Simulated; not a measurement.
**Re³⁺ in [Xe] 4f14 5d4: an all-electron calculation**

Wanted: eigenvalues, radial structure and energy terms of the rhenium ion Re3+.

The numbers are computed with a radial shooting solver on a logarithmic mesh, Libxc functionals (scalar-relativistic Kohn-Sham, SCAN, spin-polarised, spherical densities, finite nucleus; open shells are filled with parallel spins first), except any that are marked as measured or tabulated.

## Step 1: Starting point

| Property | Result |
| --- | --- |
| element | rhenium (Z = 75) |
| charge | +3 |
| electrons | 72 |
| configuration | [Xe] 4f14 5d4 |
| nuclear rms radius | 5.3698 fm |

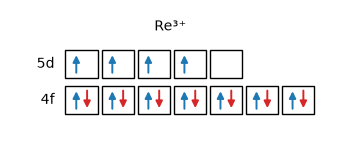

Occupation of the outer shells (arrows by Hund's rule).

In the logs a row gives level, spin channel, occupation and eigenvalue; Etot, Ekin, Encl (electron-nucleus), Eh (Hartree) and Exc are energies, all in hartree; err is the last residual, it the number of iterations.

## Step 2: The run

The run's settings:

```text
Z 75
configuration [Xe] 4f14 5d4 6s0 6p0
relativity scalar-relativistic
functional scan,scan
spin polarised
nucleus finite rms 5.3698 fm
c 137.035999084
```

Started as:

```
$ python run_ks.py task.json out
```

This one command runs every case of the session in turn.

The program printed:

```text
1s      1   1.0000       -2637.06779286
2s      1   1.0000        -459.11242203
2p      1   3.0000        -400.69862821
3s      1   1.0000        -107.56746124
3p      1   3.0000         -90.23565955
3d      1   5.0000         -70.55059622
4s      1   1.0000         -23.52606603
4p      1   3.0000         -17.81470950
4d      1   5.0000         -10.62363344
4f      1   7.0000          -2.67722176
5s      1   1.0000          -4.32742215
5p      1   3.0000          -2.90271007
5d      1   4.0000          -1.26849578
6s      1   0.0000          -1.10377489
6p      1   0.0000          -0.78820411
1s      2   1.0000       -2637.06779043
2s      2   1.0000        -459.10620193
2p      2   3.0000        -400.69257001
3s      2   1.0000        -107.56577847
3p      2   3.0000         -90.23334334
3d      2   5.0000         -70.54528866
4s      2   1.0000         -23.51482836
4p      2   3.0000         -17.80387903
4d      2   5.0000         -10.61051843
4f      2   7.0000          -2.65523674
5s      2   1.0000          -4.23092102
5p      2   3.0000          -2.78311497
5d      2   0.0000          -1.11219122
6s      2   0.0000          -0.95215085
6p      2   0.0000          -0.67587259
Etot -16690.129807460937
Ekin 18438.207582971794
Encl -41231.08018279278
Eh 6433.756085067946
Exc -331.01329270789824
err 1.1796521868514694e-06
it 13
```

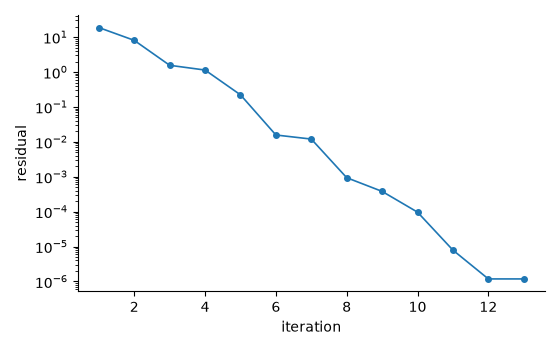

Residual of the self-consistent cycle.

## Step 3: Orbitals and density

Radial moments (bohr):

```
  level  occupation  energy (eV)      <r>  outermost maximum (interpolated)  90 % within  nodes
  1s up           1       -71758  0.01804                            0.0112       0.0329      0
1s down           1       -71758  0.01804                            0.0112       0.0329      0
  2s up           1     -12493.1  0.07618                            0.0645        0.118      1
2s down           1     -12492.9  0.07618                            0.0645        0.118      1
  2p up           3     -10903.6  0.06834                            0.0530        0.111      0
2p down           3     -10903.4  0.06834                            0.0530        0.111      0
  3s up           1      -2927.1   0.1972                             0.182        0.289      2
3s down           1      -2927.0   0.1972                             0.182        0.289      2
  3p up           3      -2455.4   0.1978                             0.180        0.296      1
3p down           3      -2455.4   0.1978                             0.180        0.296      1
  3d up           5      -1919.8   0.1794                             0.147        0.278      0
3d down           5      -1919.6   0.1794                             0.147        0.278      0
  4s up           1      -640.18   0.4404                             0.413        0.631      3
4s down           1      -639.87   0.4404                             0.413        0.631      3
  4p up           3      -484.76   0.4682                             0.433        0.680      2
4p down           3      -484.47   0.4681                             0.433        0.679      2
  4d up           5      -289.08   0.5001                             0.443        0.749      1
4d down           5      -288.73   0.4997                             0.443        0.748      1
  5s up           1      -117.76    1.039                             0.937         1.49      4
5s down           1      -115.13    1.030                             0.933         1.48      4
  5p up           3      -78.987    1.201                              1.06         1.74      3
5p down           3      -75.732    1.187                              1.06         1.72      3
  4f up           7      -72.851   0.5816                             0.417        0.957      0
4f down           7      -72.253   0.5767                             0.417        0.945      0
  5d up           4      -34.518    1.662                              1.37         2.51      2
5d down           0      -30.264    1.652                              1.34         2.52      2
  6s up           0      -30.035    2.480                              2.25         3.53      5
6s down           0      -25.909    2.588                              2.33         3.73      5
  6p up           0      -21.448    3.003                              2.74         4.30      4
```

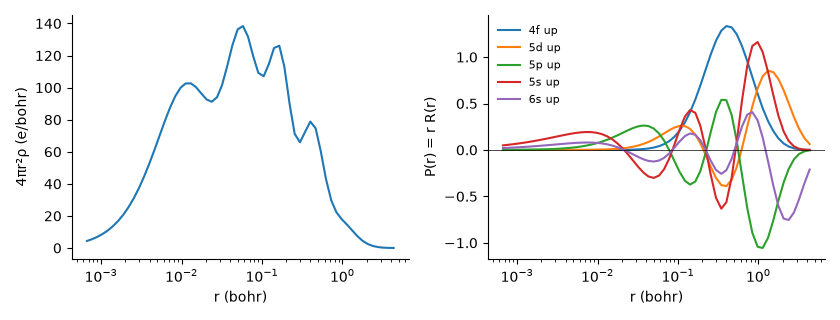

Radial density (left) and radial functions of outer levels (right).

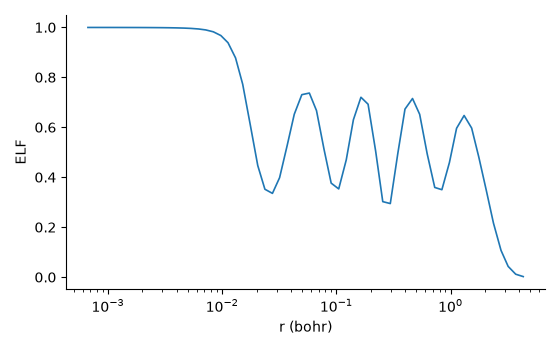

Electron localisation function against radius.

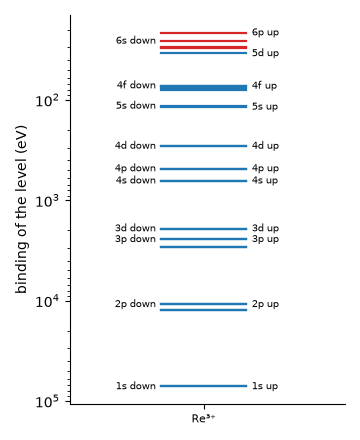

Level scheme on a logarithmic scale; filled levels blue, empty ones red.

Radial Coulomb (F) and exchange (G) integrals, eV:

```
integral  shells   value
      F0  5d, 5d  14.782
      F2  5d, 5d   7.757
      F4  5d, 5d   5.146
      F0  5d, 4f  18.983
      F2  5d, 4f   4.465
      F4  5d, 4f   2.101
      G1  5d, 4f   1.660
      G3  5d, 4f   1.475
      G5  5d, 4f   1.157
      F0  5d, 5p  16.853
```

X-ray form factor f at sin θ/λ (1/Å): 0.05: 71.34, 0.15: 66.72, 0.25: 59.89, 0.4: 49.89, 0.6: 39.59, 1: 26.14, 1.5: 17.70.

## Step 4: Summary of results

```
                        quantity                   value
                    total energy     -16690.1298 hartree
exchange-correlation share of it                  1.98 %
                            −T/E                  1.1047
          highest occupied level       5d up, -34.518 eV
    most extended occupied level  5d up, <r> = 1.66 bohr
 radius at density 0.001 e/bohr³               3.38 bohr
    maxima of the radial density                       4
         ionisation energy, NIST          39 (theory) eV
```

**Reading.** 5 principal shells are occupied and 4 maxima appear in the radial density; where shells overlap, one shows as a shoulder or not at all. Relativity lifts −T/E to 1.105. Minus the highest eigenvalue, 34.518 eV, is 88 % of the tabulated ionisation energy (39 eV); the potential of a semilocal functional falls off too fast, so its top eigenvalue is too shallow. Open shells are spherical and high-spin; term and fine-structure splittings are not resolved. Spin-orbit splitting is averaged out at the scalar-relativistic level.

Time and hardware: the run behind this took 0.36 s on one thread (processor not recorded).
